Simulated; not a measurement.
**Two runs on Nb**

System: Nb (1 atom in the cell).
Method of the first run: DFT, LDA, PAW with the program's default frozen-core files, scalar-relativistic, spin-polarised.

The structure derives from an entry of the Crystallography Open Database. Text and figures count atoms from 1; the logs count them from 0 in places.

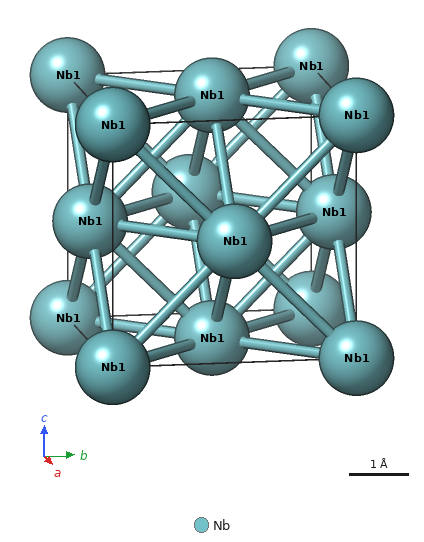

**Figure 1.** The structure (ball-and-stick view of the cell 4 times as large as that of the calculation, set on its symmetry axes, seen slightly off an axis; atoms are numbered from 1 in the order of the input).

**Input file, the first run**
```yaml
crystal:
  lattice:
    - [0.0, 2.115, 2.115]
    - [2.115, 0.0, 2.115]
    - [2.115, 2.115, 0.0]
  atoms:
    - { symbol: Nb, position: [0.0, 0.0, 0.0] }
magnetization:
  spin_polarized: true
  initial_magnetization: 0.0
  spin_locking: { lock_magnetization: hard }
kpoints:
  mp_grid: { grid: [13, 13, 13] }
scf:
  occupations: { method: fermi_dirac, width: 0.05 }
  lower_state_search: "off"
hamiltonian:
  xc: lda
  pseudopotentials: { kind: paw }
output:
  forces: true
  stress: true
  eigenvalues: true
```

Launched with:
```bash
dft run input.yaml --threads 1 --pin off --max-ram 3072MiB --backend cpu --events-out ev --progress --plain --runs-dir out
```

Hardware: 1 thread of Arm Neoverse V1, 24 GiB of memory available, shared host.

**Output, shortened to warnings, some set-up lines, iterations and results (the first run)**
```
Warning: output.stress: scf.convergence.dr2_threshold = 1e-7 eV (the SCF's general default) is looser than the 1e-10 eV advised for a printed stress (1e-10 eV for each atom of the cell: 1). What an SCF threshold leaves in a stress goes as its square root, and in the free energy as the threshold itself, and one threshold admits the most on a small cell: of the crystals measured, under no hybrid …
Basis set: ecut = 420 eV, 339 PW (Γ)
Symmetry: 48 space group operations
k-points: 84 of 2197
Initial density: superposition of atomic densities (chi_scale 0.1, normalization cell)
[...]
SCF iter   1: F=—  HF=-4442.781255 eV  |F-HF|=—  |Δ(HF+E_count)|=         —  Δρ=4.17e-2 (↑4.17e-2 ↓4.17e-2)  dr2=1.44e0  dr2_m=0.00e0  M=0.000 μB ∫|m|=0.000 μB  β_m=0.30  …
SCF iter   2: F=—  HF=-4442.326958 eV  |F-HF|=—  |Δ(HF+E_count)|=   4.54e-1  Δρ=2.26e-2 (↑2.26e-2 ↓2.26e-2)  dr2=3.44e-1  dr2_m=0.00e0  M=0.000 μB ∫|m|=0.000 μB  β_m=0.44  …
SCF iter   3: F=—  HF=-4442.198332 eV  |F-HF|=—  |Δ(HF+E_count)|=   1.29e-1  Δρ=6.00e-3 (↑6.00e-3 ↓6.00e-3)  dr2=1.04e-2  dr2_m=0.00e0  M=0.000 μB ∫|m|=0.000 μB  β_m=0.63  …
SCF iter   4: F=—  HF=-4442.195636 eV  |F-HF|=—  |Δ(HF+E_count)|=   2.70e-3  Δρ=2.55e-4 (↑2.55e-4 ↓2.55e-4)  dr2=2.96e-5  dr2_m=0.00e0  M=0.000 μB ∫|m|=0.000 μB  β_m=0.80  …
SCF iter   5: F=—  HF=-4442.195632 eV  |F-HF|=—  |Δ(HF+E_count)|=   3.16e-6  Δρ=3.85e-5 (↑3.85e-5 ↓3.85e-5)  dr2=5.05e-7  dr2_m=0.00e0  M=0.000 μB ∫|m|=0.000 μB  β_m=0.86  …
SCF iter   6: F=-4442.195632 eV  HF=-4442.195632 eV  |F-HF|=1.98e-10  |Δ(HF+E_count)|=   5.46e-8  Δρ=1.75e-6 (↑1.75e-6 ↓1.75e-6)  dr2=9.55e-10  dr2_m=0.00e0  M=0.000 μB …
SCF 1 converged in 6 iterations: F = -4442.195632 eV  dr2 = 9.55e-10
SCF converged after 6 iterations
Stability checked in part: among states of this total moment the steps that led to this state did not find it unstable. No probe was made; neither looks for a lower state of another moment (fixed_total_moment; see scf.lower_state_search)
Magnetization: 0.0000 μB (6.5000 up, 6.5000 down)
Absolute magnetization: 0.0000 μB (∫|ρ↑−ρ↓|)
Spin contamination: 0.0000 ħ² per cell (⟨S²⟩ above its minimum at these occupations)
Per-site moments (μB) at R_I (Å): [(0.0, 1.2338129448228772)]
Free energy (F): -4442.195632 eV
Harris-Foulkes:  -4442.195632 eV  (|F-HF|=1.98e-10)
Internal energy: -4442.181884 eV  (E = F + TS)
E sigma→0 (E₀):  -4442.188758 eV
Entropy (-TS):   -0.013749 eV (-13.749 meV/atom)
Fermi energy:    16.829845 (↑ 16.829845, ↓ 16.829845) eV
--- Per-component energies (eV) ---
  E_band       = -83.279351
  E_kinetic    = 393.742875
  E_local      = -727.266871  (includes V_loc(G=0)·N_el)
  E_nonlocal   = 124.181782
  E_hartree    = 224.347505
  E_xc         = -173.766867
  E_vxc        = -211.754816  (∫ρ·V_xc dr)
  E_paw        = -2964.999006  (= ΣΔE_a)
  E_vpaw       = -110.877995  (= ΣTr[D̂ρ^β])
  E_aug_tail   = 0.000007  (compensation charges beyond the density's cutoff)
  E_ewald      = -1318.847003
  E_core_change = 0.425694  (= ΣΔE_core)
  E_smearing   = -0.013749  (= −TS)
  E_closure    = 0.000000  (closes the sum)
  Σ components = -4442.195632   (vs F -4442.195632, Δ=0.00e0)
--- Forces (eV/Å), atoms counted from 1 ---
  atom   1  Nb    -0.00000000    -0.00000000     0.00000000
  max |Σ_I F_I| component: 1.23e-31 eV/Å
--- Stress (GPa, compression-positive) ---
      -10.284897      -0.000000       0.000000
       -0.000000     -10.284897       0.000000
        0.000000       0.000000     -10.284897
  P = ⅓ Tr σ = -10.2849 GPa (-102.849 kbar)
```

For the second run the input was changed thus:
```diff
-    - { symbol: Nb, position: [0.0, 0.0, 0.0] }
+    - { symbol: Nb, position: [0.0, 0.0, 0.0], spin: 1.0 }
-  initial_magnetization: 0.0
+  initial_magnetization: 1.0
```

Predict how the results change.

The total moment is fixed by the input in the first run and the second run, so the state need not be the lowest. With the same functional and potentials, the second run lies 177.2 meV per atom higher. The net moment of the cell goes from 0.00 to 1.00 μB. The pressure goes from −10.28 to −8.57 GPa. The SCF takes 7 iterations against 6.

**Output, shortened to warnings, some set-up lines, iterations and results (the second run)**
```
Warning: output.stress: scf.convergence.dr2_threshold = 1e-7 eV (the SCF's general default) is looser than the 1e-10 eV advised for a printed stress (1e-10 eV for each atom of the cell: 1). What an SCF threshold leaves in a stress goes as its square root, and in the free energy as the threshold itself, and one threshold admits the most on a small cell: of the crystals measured, under no hybrid …
Basis set: ecut = 420 eV, 339 PW (Γ)
Symmetry: 48 space group operations
k-points: 84 of 2197
Initial density: superposition of atomic densities (chi_scale 0.1, normalization cell)
[...]
SCF iter   1: F=—  HF=-4442.501422 eV  |F-HF|=—  |Δ(HF+E_count)|=         —  Δρ=6.04e-2 (↑6.04e-2 ↓2.84e-2)  dr2=1.30e0  dr2_m=1.18e-1  M=1.000 μB ∫|m|=1.000 μB  β_m=0.30  …
SCF iter   2: F=—  HF=-4442.113981 eV  |F-HF|=—  |Δ(HF+E_count)|=   3.87e-1  Δρ=3.34e-2 (↑3.34e-2 ↓2.10e-2)  dr2=3.09e-1  dr2_m=5.53e-2  M=1.000 μB ∫|m|=1.000 μB  β_m=0.45  …
SCF iter   3: F=—  HF=-4442.017604 eV  |F-HF|=—  |Δ(HF+E_count)|=   9.64e-2  Δρ=9.77e-3 (↑6.12e-3 ↓9.77e-3)  dr2=8.14e-3  dr2_m=6.61e-3  M=1.000 μB ∫|m|=1.000 μB  β_m=0.65  …
SCF iter   4: F=—  HF=-4442.018397 eV  |F-HF|=—  |Δ(HF+E_count)|=   7.92e-4  Δρ=8.03e-4 (↑8.03e-4 ↓4.94e-4)  dr2=2.57e-5  dr2_m=6.72e-5  M=1.000 μB ∫|m|=1.000 μB  β_m=0.77  …
SCF iter   5: F=—  HF=-4442.018420 eV  |F-HF|=—  |Δ(HF+E_count)|=   2.36e-5  Δρ=1.37e-4 (↑8.53e-5 ↓1.37e-4)  dr2=1.31e-6  dr2_m=1.77e-6  M=1.000 μB ∫|m|=1.000 μB  β_m=0.88  …
SCF iter   6: F=-4442.018421 eV  HF=-4442.018421 eV  |F-HF|=2.98e-9  |Δ(HF+E_count)|=   8.18e-7  Δρ=8.67e-6 (↑8.67e-6 ↓5.32e-6)  dr2=1.20e-8  dr2_m=5.75e-9  M=1.000 μB …
SCF iter   7: F=-4442.018421 eV  HF=-4442.018421 eV  |F-HF|=2.73e-12  |Δ(HF+E_count)|=   2.22e-9  Δρ=6.68e-7 (↑4.59e-7 ↓6.68e-7)  dr2=6.10e-11  dr2_m=3.69e-11  M=1.000 μB …
SCF 1 converged in 7 iterations: F = -4442.018421 eV  dr2 = 6.10e-11
SCF converged after 7 iterations
Stability checked in part: among states of this total moment the steps that led to this state did not find it unstable. No probe was made; neither looks for a lower state of another moment (fixed_total_moment; see scf.lower_state_search)
Magnetization: 1.0000 μB (7.0000 up, 6.0000 down)
Absolute magnetization: 1.0000 μB (∫|ρ↑−ρ↓|, with the PAW one-centre terms)
Spin contamination: 0.0000 ħ² per cell (⟨S²⟩ above its minimum at these occupations)
Per-site moments (μB) at R_I (Å): [(0.7336275917335272, 1.2338129448228772)]
Free energy (F): -4442.018421 eV
Harris-Foulkes:  -4442.018421 eV  (|F-HF|=2.73e-12)
Internal energy: -4442.005983 eV  (E = F + TS)
E sigma→0 (E₀):  -4442.012202 eV
Entropy (-TS):   -0.012438 eV (-12.438 meV/atom)
Fermi energy:    16.858769 (↑ 17.221697, ↓ 16.495840) eV
--- Per-component energies (eV) ---
  E_band       = -82.440930
  E_kinetic    = 394.308857
  E_local      = -728.561539  (includes V_loc(G=0)·N_el)
  E_nonlocal   = 124.606919
  E_hartree    = 225.090910
  E_xc         = -173.871202
  E_vxc        = -211.909890  (∫ρ·V_xc dr)
  E_paw        = -2965.158626  (= ΣΔE_a)
  E_vpaw       = -111.066932  (= ΣTr[D̂ρ^β])
  E_aug_tail   = 0.000007  (compensation charges beyond the density's cutoff)
  E_ewald      = -1318.847003
  E_core_change = 0.425694  (= ΣΔE_core)
  E_smearing   = -0.012438  (= −TS)
  E_closure    = 0.000000  (closes the sum)
  Σ components = -4442.018421   (vs F -4442.018421, Δ=0.00e0)
--- Forces (eV/Å), atoms counted from 1 ---
  atom   1  Nb    -0.00000000    -0.00000000     0.00000000
  max |Σ_I F_I| component: 1.23e-31 eV/Å
--- Stress (GPa, compression-positive) ---
       -8.571673       0.000000       0.000000
       -0.000000      -8.571673       0.000000
       -0.000000       0.000000      -8.571673
  P = ⅓ Tr σ = -8.5717 GPa (-85.717 kbar)
```

**The two runs side by side**

| quantity | the first run | the second run |
| --- | --- | --- |
| outcome | converged | converged |
| free energy per atom (eV) | −4442.1956 | −4442.0184 |
| energy per atom, smearing taken to zero (eV) | −4442.1888 | −4442.0122 |
| net moment of the cell (μB) | 0.00 | 1.00 |
| absolute moment of the cell (μB) | 0.00 | 1.00 |
| pressure (GPa) | −10.28 | −8.57 |
| largest force (eV/Å) | 0.000 | 0.000 |
| SCF iterations | 6 | 7 |
| irreducible k-points | 84 | 84 |
| plane waves at Γ | 339 | 339 |
| wall time (shared host) | 1.5 s | 2.8 s |

For both runs: Warnings: the SCF threshold is looser than advised for the printed stress. For the first run: The cell is under a tension of 10.3 GPa at this level, so it is not at its equilibrium volume. For the second run: The cell is under a tension of 8.6 GPa at this level, so it is not at its equilibrium volume.
